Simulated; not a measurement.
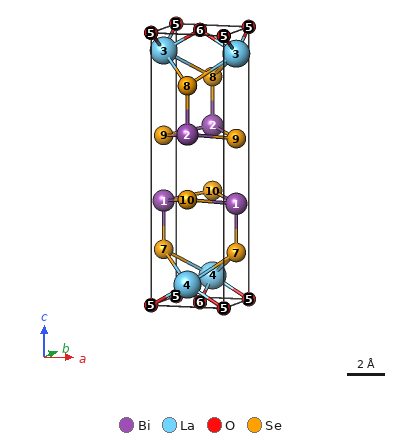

The structure as given in the input (ball-and-stick view of the cell of the calculation, seen slightly off an axis; atoms are numbered from 1 in the order of the input).

Single-point calculation of LaBiSe₂O

The run: single-point calculation of LaBiSe₂O (10 atoms in the cell). Method and program: DFT r2SCAN, scalar-relativistic, plane waves, PAW, no spin polarisation.

The structure derives from a Materials Project entry. Figures and captions count atoms from 1; the log counts them from 0 in places.

## What the program printed
```
Engine: dft, aarch64-unknown-linux-gnu
Pseudopotentials: kind: paw
Pseudopotential: Bi, paw, valence charge 15, recommended cutoff 500 eV (meta_gga), Bi.paw
Pseudopotential: La, paw, valence charge 11, recommended cutoff 500 eV (meta_gga), La.paw
Pseudopotential: O, paw, valence charge 6, recommended cutoff 500 eV (meta_gga), O.paw
Pseudopotential: Se, paw, valence charge 16, recommended cutoff 500 eV (meta_gga), Se.paw
Functional definition: r2SCAN
  parameter k0 = 0.174
  parameter k1 = 0.065
  parameter a1 = 4.9479
  exchange = r2scan_x(k0 = k0, k1 = k1, a1 = a1)
  correlation = r2scan_c
Crystal: 10 atoms, lattice volume = 258.705 Å³
Basis set: ecut = 500 eV, 6543 PW (Γ), exchange–correlation on 128×128×480 points (64 copies of the dense FFT grid, shifted against one another)
Bands: 77, of which v1, the nominal top of the filled ones, is band 64 counted from 1 (63 counted from 0)
Symmetry: 16 space group operations
Space group: P4/nmm (ITA 129), of the structure as read, at distance tolerance 6.4e-5 Å
k-points: 12 of 32
Non-local potential: Bi, projectors of the file, l = 0: 2, l = 1: 2, l = 2: 2, l = 3: 2
Non-local potential: La, projectors of the file, l = 0: 3, l = 1: 2, l = 2: 2, l = 3: 3
Non-local potential: O, projectors of the file, l = 0: 2, l = 1: 2, l = 2: 1
Non-local potential: Se, projectors of the file, l = 0: 2, l = 1: 2, l = 2: 3, l = 3: 1
PAW form: soft (Blöchl's): semilocal exchange-correlation on the pseudo side does not see the compensation charge
PAW frozen core: Bi, regenerated for the run's functional (the file was generated under x = pbe(κ = 0.804, μ = 0.2195149727645171), c = pbe(β = 0.06672455060314922))
PAW frozen core: La, regenerated for the run's functional (the file was generated under x = pbe(κ = 0.804, μ = 0.2195149727645171), c = pbe(β = 0.06672455060314922))
PAW frozen core: O, regenerated for the run's functional (the file was generated under x = pbe(κ = 0.804, μ = 0.2195149727645171), c = pbe(β = 0.06672455060314922))
PAW frozen core: Se, regenerated for the run's functional (the file was generated under x = pbe(κ = 0.804, μ = 0.2195149727645171), c = pbe(β = 0.06672455060314922))
PAW one-centre angular grid: Bi, 590 points (default); XC on 160 Gauss nodes
PAW one-centre angular grid: La, 974 points (default); XC on 160 Gauss nodes
PAW one-centre angular grid: O, 302 points (default); XC on 160 Gauss nodes
PAW one-centre angular grid: Se, 590 points (default); XC on 160 Gauss nodes
Initial density: superposition of atomic densities (neutral atoms: chi_scale 0, normalization atom), corrected by the library's trained network
Initial wavefunctions: pseudopotential atomic-orbital guess
Functional: x = r2scan, c = r2scan; τ floored in thin density (d = 2e-4 eV/Å³)
SCF iter   1: F=—  HF=-60414.920592 eV  |F-HF|=—  |Δ(HF+E_count)|=         —  Δρ=8.39e-3  dr2=2.73e-1  dr2_τ=1.61e-1  ethr=1.77e-3  ⟨swp⟩=7.8  Hψ=3780  notcnv=0
preconditioner: auto → Resta (q_TF=auto, 2.426 Å⁻¹)  ε∞=3.8  [insulator: Δε(μ)=0.992 eV  Ē_g=10.705 eV  σ=0.100 eV  W_gap=1.00  n_scr=66 (ndim 8)  ℏωp=18.0 eV  f_vac=0.039  D(μ)=0.00/eV (n_scr^D=0)  ε∞_Penn≈3.8]
SCF iter   2: F=—  HF=-60415.017572 eV  |F-HF|=—  |Δ(HF+E_count)|=   9.70e-2  Δρ=3.90e-3  dr2=2.79e-2  dr2_τ=6.47e-3  ethr=2.13e-4  ⟨swp⟩=2.2  Hψ=1655  notcnv=0  defer=102
SCF iter   3: F=—  HF=-60415.015397 eV  |F-HF|=—  |Δ(HF+E_count)|=   2.18e-3  Δρ=1.49e-3  dr2=6.57e-3  dr2_τ=4.70e-4  ethr=2.18e-5  ⟨swp⟩=2.2  Hψ=1261  notcnv=0  defer=78
automatic band count: iteration 3 solves 75 bands in place of 77: the levels show a gap, and the empty bands left out lie too high to hold charge; the band table lists the bands solved (type scf.n_extra_bands for more)
SCF iter   4: F=—  HF=-60415.015407 eV  |F-HF|=—  |Δ(HF+E_count)|=   1.08e-5  Δρ=4.96e-4  dr2=5.95e-4  dr2_τ=3.82e-5  ethr=5.13e-6  ⟨swp⟩=2.0  Hψ=1370  notcnv=0  defer=78
SCF iter   5: F=—  HF=-60415.015532 eV  |F-HF|=—  |Δ(HF+E_count)|=   1.25e-4  Δρ=1.44e-4  dr2=1.21e-4  dr2_τ=2.85e-6  ethr=4.65e-7  ⟨swp⟩=2.0  Hψ=1078  notcnv=0  defer=66
automatic band count: iteration 5 solves 74 bands in place of 75: the levels show a gap, and the empty bands left out lie too high to hold charge; the band table lists the bands solved (type scf.n_extra_bands for more)
SCF iter   6: F=—  HF=-60415.015540 eV  |F-HF|=—  |Δ(HF+E_count)|=   7.86e-6  Δρ=5.67e-5  dr2=8.01e-6  dr2_τ=6.10e-7  ethr=9.49e-8  ⟨swp⟩=2.0  Hψ=1321  notcnv=0  defer=66
SCF iter   7: F=—  HF=-60415.015639 eV  |F-HF|=—  |Δ(HF+E_count)|=   9.86e-5  Δρ=2.16e-5  dr2=1.62e-6  dr2_τ=1.12e-7  ethr=6.26e-9  ⟨swp⟩=2.0  Hψ=1650  notcnv=0  defer=66
SCF iter   8: F=—  HF=-60415.015639 eV  |F-HF|=—  |Δ(HF+E_count)|=   1.96e-7  Δρ=7.89e-6  dr2=2.19e-7  dr2_τ=5.19e-9  ethr=1.26e-9  ⟨swp⟩=2.0  Hψ=1470  notcnv=0  defer=66
SCF iter   9: F=-60415.015639 eV  HF=-60415.015639 eV  |F-HF|=1.91e-9  |Δ(HF+E_count)|=   1.73e-9  Δρ=2.59e-6  dr2=2.11e-8  dr2_τ=8.84e-10  ethr=7.81e-11  ⟨swp⟩=12.8  Hψ=4249  notcnv=0
SCF 1 converged in 9 iterations: F = -60415.015639 eV  dr2 = 2.11e-8
  greatest PAW one-centre occupation: 1.000 electrons in one spin orbital (limit 2), on the Se atom at site 7 (counted from 0), in its partial waves of l = 2
SCF converged after 9 iterations
Free energy (F): -60415.015639 eV
Harris-Foulkes:  -60415.015639 eV  (|F-HF|=1.91e-9)
Internal energy: -60415.015639 eV  (E = F + TS)
E sigma→0 (E₀):  -60415.015639 eV
Fermi energy:    8.449254 eV
--- Per-component energies (eV) ---
  E_band       = -1924.526085
  E_kinetic    = 1809.268551
  E_local      = -14777.992781  (includes V_loc(G=0)·N_el)
  E_nonlocal   = -971.758515
  E_hartree    = 6589.374495
  E_xc         = -1088.782957
  E_vxc        = -1271.044127  (∫ρ·V_xc dr)
  E_paw        = -40272.508230  (= ΣΔE_a)
  E_vpaw       = 36.095384  (= ΣTr[D̂ρ^β])
  E_aug_tail   = 0.000651  (compensation charges beyond the density's cutoff)
  E_vtau       = 72.149468  (kinetic-family band-sum trace: ∫τ·v_τ [+ j·A + Jᵃ·Aᵃ] dr)
  E_ewald      = -11697.382009
  E_core_change = -5.234844  (= ΣΔE_core)
  E_smearing   = -0.000000  (= −TS)
  E_closure    = 0.000000  (closes the sum)
  Σ components = -60415.015639   (vs F -60415.015639, Δ=0.00e0)
--- Forces (eV/Å), atoms counted from 1 ---
  atom   1  Bi     0.00000000     0.00000000    -0.36555589
  atom   2  Bi     0.00000000     0.00000000     0.36555589
  atom   3  La     0.00000000     0.00000000     0.15171625
  atom   4  La     0.00000000     0.00000000    -0.15171625
  atom   5  O      0.00000000     0.00000000     0.00000000
  atom   6  O      0.00000000     0.00000000     0.00000000
  atom   7  Se     0.00000000     0.00000000     0.17998570
  atom   8  Se     0.00000000     0.00000000    -0.17998570
  atom   9  Se     0.00000000     0.00000000    -0.19592879
  atom  10  Se     0.00000000     0.00000000     0.19592879
  max |Σ_I F_I| component: 0.00e0 eV/Å
--- Stress (GPa, compression-positive) ---
       -1.366542       0.000000       0.000000
        0.000000      -1.366542       0.000000
        0.000000       0.000000      -1.992071
  P = ⅓ Tr σ = -1.5751 GPa (-15.751 kbar)
--- Band table (eV; the first three rows and the last of 12) ---
  k-point 0: bands = ["-39.6783", "-39.6782", "-39.6734", "-39.6734", "-39.5682", "-39.5682", "-39.5682", "-39.5682", "-39.5354", "-39.5354", "-38.8528", "-38.8528", "-38.8101", "-38.8101", "-38.8101", "-38.8101", "-38.6974", "-38.6974", "-38.6952", "-38.6952", "-23.8920", "-23.7038", "-15.6732", "-15.6729", "-15.6504", "-15.6501", "-15.5990", "-15.5969", "-15.5684", "-15.5684", "-15.5668", "-15.5668", "-10.6350", "-9.5425", "-7.2663", "-7.2663", "-7.0168", "-6.8417", "-6.8417", "-6.1374", "-5.8434", "-5.7424", "-3.7506", "-3.7383", "-0.7420", "-0.4157", "4.2681", "4.3230", "4.9536", "4.9599", "4.9599", "5.1267", "5.1267", "5.2869", "5.2869", "6.1643", "6.1643", "6.2048", "6.9349", "7.4484", "7.7250", "7.7250", "7.9825", "7.9825", "11.3998", "11.6674", "11.7938", "12.0875", "12.3276", "12.5538", "12.5538", "12.5651", "12.5651", "12.5892"]
  k-point 1: bands = ["-39.6783", "-39.6782", "-39.6734", "-39.6734", "-39.5682", "-39.5682", "-39.5682", "-39.5682", "-39.5354", "-39.5354", "-38.8528", "-38.8528", "-38.8101", "-38.8101", "-38.8101", "-38.8101", "-38.6974", "-38.6974", "-38.6952", "-38.6952", "-23.8920", "-23.7038", "-15.6732", "-15.6729", "-15.6504", "-15.6501", "-15.5990", "-15.5969", "-15.5684", "-15.5684", "-15.5668", "-15.5668", "-10.6350", "-9.5425", "-7.2663", "-7.2663", "-7.0182", "-6.8417", "-6.8417", "-6.0535", "-6.0012", "-5.6642", "-3.7961", "-3.6957", "-0.7319", "-0.4275", "3.9771", "4.9536", "4.9710", "4.9710", "5.0069", "5.0965", "5.0965", "5.3104", "5.3104", "5.4542", "6.1569", "6.1569", "7.3292", "7.5030", "7.7433", "7.7433", "7.9671", "7.9671", "11.2059", "11.6654", "11.6730", "12.0768", "12.3276", "12.4962", "12.4962", "12.5702", "12.5702", "12.5892"]
  k-point 2: bands = ["-39.6782", "-39.6782", "-39.6734", "-39.6733", "-39.5683", "-39.5682", "-39.5682", "-39.5682", "-39.5354", "-39.5354", "-38.8528", "-38.8528", "-38.8102", "-38.8102", "-38.8101", "-38.8101", "-38.6975", "-38.6975", "-38.6951", "-38.6951", "-23.8461", "-23.7122", "-15.6652", "-15.6649", "-15.6570", "-15.6567", "-15.5924", "-15.5909", "-15.5713", "-15.5703", "-15.5677", "-15.5666", "-10.7191", "-10.1150", "-7.1850", "-7.0698", "-7.0337", "-6.8826", "-6.6685", "-5.7014", "-5.6217", "-5.3348", "-3.8123", "-3.7735", "-1.5950", "-1.3100", "4.3163", "4.5902", "5.0940", "5.1911", "5.2682", "5.3473", "5.5532", "5.7480", "5.9519", "6.2005", "6.3994", "6.5473", "6.7628", "6.7961", "7.4855", "7.5084", "7.5987", "7.8570", "10.4460", "10.8381", "10.9996", "11.1351", "11.2220", "11.8936", "12.1250", "12.3400", "12.4233", "12.4420"]
  k-point 11: bands = ["-39.6783", "-39.6783", "-39.6731", "-39.6731", "-39.5683", "-39.5683", "-39.5682", "-39.5682", "-39.5353", "-39.5353", "-38.8527", "-38.8527", "-38.8102", "-38.8102", "-38.8102", "-38.8102", "-38.6975", "-38.6975", "-38.6950", "-38.6950", "-23.7221", "-23.7221", "-15.6852", "-15.6852", "-15.6381", "-15.6381", "-15.5774", "-15.5774", "-15.5741", "-15.5741", "-15.5718", "-15.5718", "-11.0193", "-11.0193", "-7.2362", "-7.2362", "-7.1231", "-7.1231", "-5.3274", "-5.3274", "-4.1610", "-4.1610", "-4.0495", "-4.0495", "-1.7691", "-1.7691", "2.9823", "2.9823", "3.3661", "3.3661", "4.7223", "4.7223", "6.0257", "6.0257", "6.1033", "6.1033", "6.3441", "6.3441", "6.4263", "6.4263", "6.4841", "6.4841", "7.1184", "7.1184", "11.3516", "11.3516", "12.3695", "12.3695", "12.3989", "12.3989", "12.5731", "12.5731", "12.5813", "12.5813"]
```

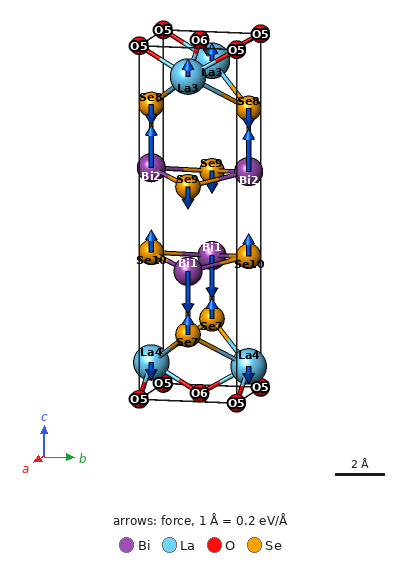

Forces on the atoms as blue arrows (ball-and-stick view of the cell of the calculation, seen slightly off an axis; atoms are numbered from 1 in the order of the input). The largest act on Bi1, Bi2 (0.37 eV/Å); Se9, Se10 (0.20 eV/Å); Se7, Se8 (0.18 eV/Å); La3, La4 (0.15 eV/Å). The geometry is not a stationary point of this energy.

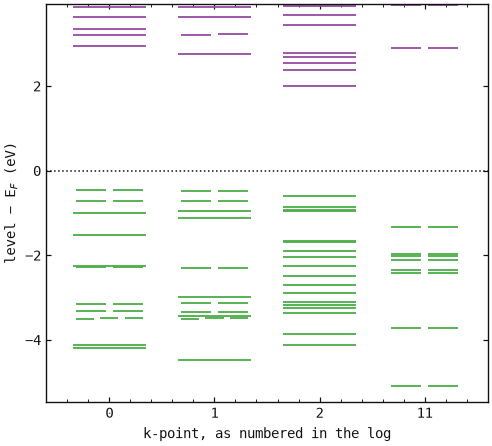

Kohn–Sham levels near the Fermi level (dotted) at the few k-points that the log prints; levels within 0.02 eV of each other stand side by side. Among these points the highest filled and lowest empty levels are 2.46 eV apart; the gap on the full mesh, 0.94 eV, has an edge at a point that isn't printed.

This output came from the following input.

## The input
```yaml
crystal:
  lattice:
    - [4.16784466, 0.0, 0.0]
    - [0.0, 4.16784466, 0.0]
    - [0.0, 0.0, 14.89298199]
  atoms:
    - { symbol: Bi, position: [0.0, 0.5, 0.367342] }
    - { symbol: Bi, position: [0.5, 0.0, 0.632658] }
    - { symbol: La, position: [0.0, 0.5, 0.918335] }
    - { symbol: La, position: [0.5, 0.0, 0.081665] }
    - { symbol: O, position: [0.0, 0.0, 0.0] }
    - { symbol: O, position: [0.5, 0.5, 0.0] }
    - { symbol: Se, position: [0.0, 0.5, 0.188438] }
    - { symbol: Se, position: [0.5, 0.0, 0.811562] }
    - { symbol: Se, position: [0.0, 0.5, 0.606683] }
    - { symbol: Se, position: [0.5, 0.0, 0.393317] }
basis:
  ecutwfc: 500
kpoints:
  mp_grid: { grid: [4, 4, 2] }
hamiltonian:
  xc: r2scan
scf:
  occupations: { method: gaussian, width: 0.1 }
output:
  forces: true
  stress: true
  eigenvalues: true
```

Command:
```bash
dft run input.yaml --threads 8 --pin off --max-ram 14336MiB --backend cpu --events-out ev --progress --plain --runs-dir out
```

## Summary

| quantity | value |
| --- | --- |
| outcome | converged |
| space group (tolerance 0.01 Å) | P4/nmm (129) |
| electrons treated | 128 |
| free energy | −60415.0156 eV |
| Fermi energy | 8.449 eV |
| gap on the k-point mesh | 0.94 eV |
| pressure | −1.58 GPa |
| largest force (length of the vector) | 0.366 eV/Å |
| hardware | 8 threads of Arm Neoverse V1, 24 GiB of memory available, shared host |
| wall time | 5.3 s (CPU time 39 s) |
| peak memory | 1.9 GiB |

## Notes

Spin–orbit coupling is left out, which matters for Bi.
